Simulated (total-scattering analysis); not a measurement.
# Liquid Co₄₈Ni₁₈Cr₃₃ under pressure

Shown are four simulated samples of liquid Co₄₈Ni₁₈Cr₃₃ at 2320 K that differ in pressure. The method: classical molecular dynamics, 2NN MEAM potential (Wang, Kwon, Kim and Lee, npj Comput. Mater. 9, 60 (2023)). Each curve is an average over some 8 ps. Each sample was melted from a random start and cooled at 100 K/ps.

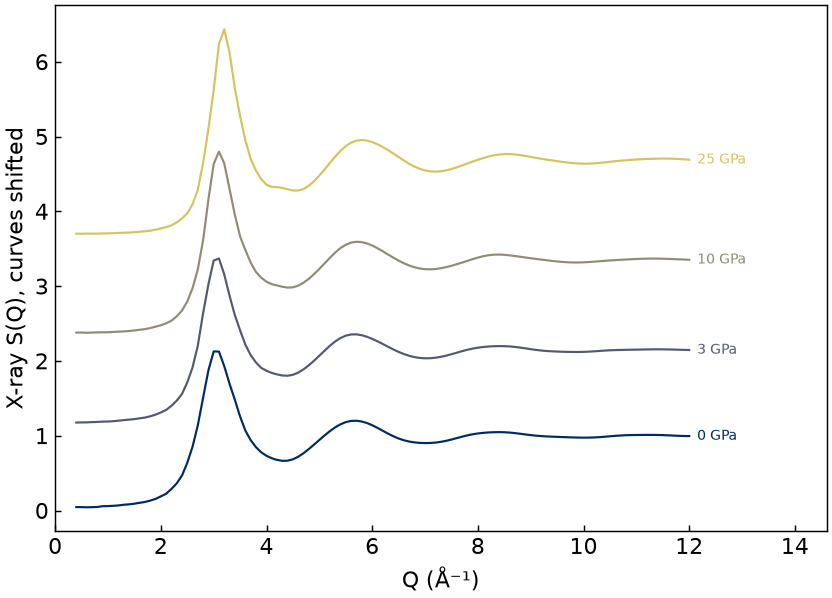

| pressure (GPa) | density (g/cm³) | highest peak of S(Q) (Å⁻¹) | S there |
| --- | --- | --- | --- |
| 0 | 7.12 | 3.05 | 2.16 |
| 3 | 7.38 | 3.06 | 2.27 |
| 10 | 7.87 | 3.10 | 2.45 |
| 25 | 8.61 | 3.19 | 2.76 |

From 0 GPa to 25 GPa the density rises by 21 %. The highest peak of S(Q) moves out from 3.05 to 3.19 Å⁻¹, since distances shrink. If all of them shrank alike, it would move by a third of the gain in density, to 3.25 Å⁻¹.

Measured cost of this study's runs, whether or not they are used above (LAMMPS, Cr200Co291Ni109, 600 atoms), all on 1 thread of Intel Xeon Platinum 8259CL at 2.50GHz (Skylake/Cascade Lake), shared host:

| run | wall time |
| --- | --- |
| dynamics of 14681 steps in all | 2.7 min |
| dynamics of 14677 steps in all | 2.7 min |
| dynamics of 14693 steps in all | 2.8 min |
| dynamics of 14669 steps in all | 3 min |
